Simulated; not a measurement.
# Single-point calculation of CH2F3

CH2F3, multiplicity 2, computed with UKS PBE0-D4/def2-TZVPP.

The geometry is the product side of a reaction. The geometry comes from this level: PBE0-D4/def2-TZVP.

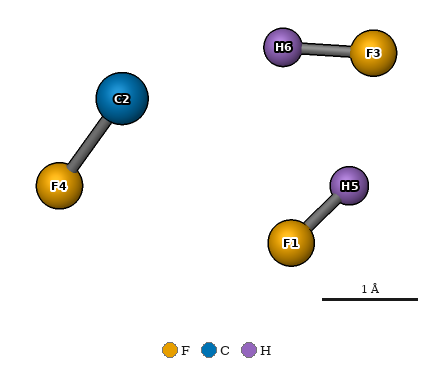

*The structure (ball-and-stick view, seen at a tilt; atoms are numbered from 1 in the order of the input).*

Bond lengths as drawn: C–F 1.25 Å and F–H 0.94 to 0.96 Å.

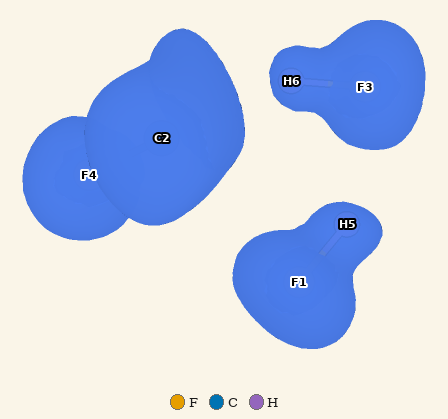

*Isosurface of the electron localisation function at 0.75 (blue), seen face on. Core shells and regions of very low density are left out.*

C–F (1.25 Å): the ELF peaks at about 0.90 between the atoms (a shared but strongly polarised pair).

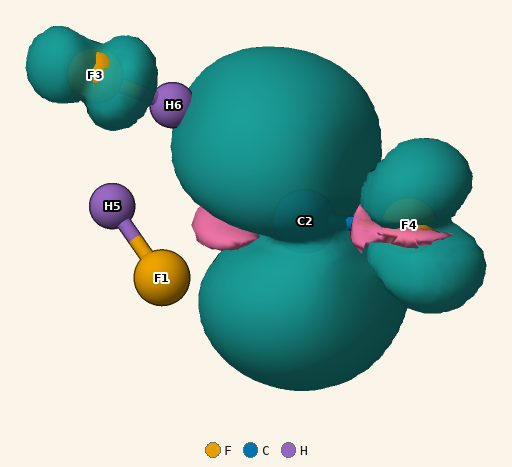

*Isosurfaces of the spin density (α minus β) at +0.01 (teal) and −0.01 e/Å³ (pink), seen at an oblique angle.*

The unpaired spin (1 electron) lies mostly on C2 (about 0.8) and F4 (about 0.1), in electrons by Hirshfeld's partition.

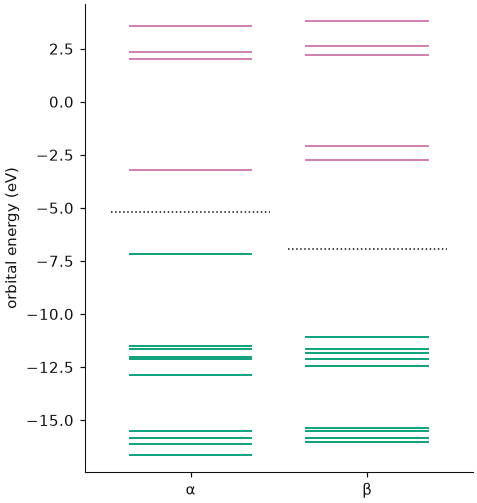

*Orbital energies near the frontier for α and β spins; the dotted line parts filled from empty levels, and levels within 0.02 eV of each other stand side by side.*

α: highest filled −7.18 eV, lowest empty −3.22 eV, 3.96 eV apart; β: highest filled −11.10 eV, lowest empty −2.73 eV, 8.37 eV apart.

These pictures come from the run below.

The input
```yaml
crystal:
  periodic: [false, false, false]
  atoms:
    - {symbol: F, position_ang: [0.315523, 0.762943, -1.301814]}
    - {symbol: C, position_ang: [0.408253, 0.478266, 1.212404]}
    - {symbol: F, position_ang: [-1.251837, -1.021726, -0.329503]}
    - {symbol: F, position_ang: [1.654594, 0.352212, 1.271800]}
    - {symbol: H, position_ang: [-0.355094, 0.107738, -1.274846]}
    - {symbol: H, position_ang: [-0.771339, -0.679534, 0.422061]}
basis:
  gaussian: {orbitals: def2-TZVPP}
magnetization: {spin_polarized: true, initial_magnetization: 1}
hamiltonian: {xc: pbe0, dispersion: d4}
output: {orbitals: {seedname: orbitals}}
```

Command:
```bash
dft run in.yaml --threads 4 --pin off --events-out ev --progress --plain --max-ram 9574MiB
```

Log
```
Functional definition: PBE0
  name "PBE0"
  cite "Adamo & Barone, J. Chem. Phys. 110, 6158 (1999) doi:10.1063/1.478522"
  cite "Perdew, Burke & Ernzerhof, Phys. Rev. Lett. 77, 3865 (1996) doi:10.1103/PhysRevLett.77.3865"
  parent pbe
  parameter a = 0.25
  parameter kappa = 0.804
  parameter beta = 0.06672455060314922
  exchange = (1 - a)*pbe_x(kappa = kappa, mu = beta*pi^2/3) + a*exact_x
  correlation = pbe_c(beta = beta)
766 factors; their error is unknown
mean field evaluation 1: about -9208.5594 eV, gradient 3.1e1 eV
mean field evaluation 2: about -9205.9304 eV, gradient 4.5e1 eV
mean field evaluation 4: about -9211.1619 eV, gradient 1.3e0 eV
mean field evaluation 8: about -9211.1722 eV, gradient 1.1e-1 eV
mean field evaluation 16: about -9211.2118 eV, gradient 2.9e-3 eV
mean field evaluation 32: about -9210.8681 eV, gradient 3.9e0 eV
mean field -9211.21182736 eV, -338.5057910720 hartree, gradient 2.8e-5 eV, S^2 0.754235; 2 other end points of the search recorded, 0 dependent functions left out
reference -9211.21184563 eV, -338.5057917433 hartree; 18, 17 occupied and 134, 135 virtual orbitals, 766 factors
Total energy: -9211.25534300 eV, -338.5073902420 hartree
```

Summary

```tsv
quantity	value
outcome	converged
total energy	−9211.2553 eV
mean-field energy	−9211.2118 eV
dispersion energy	−0.0435 eV
⟨S²⟩	0.754
SCF solution under orbital rotations	stable
HOMO (either spin)	−7.18 eV
LUMO (either spin)	−3.22 eV
hardware	4 threads of Arm Neoverse V1, 23 GiB of memory available, shared host
wall time	2.8 s (CPU time 10 s)
peak memory	0.36 GiB
```
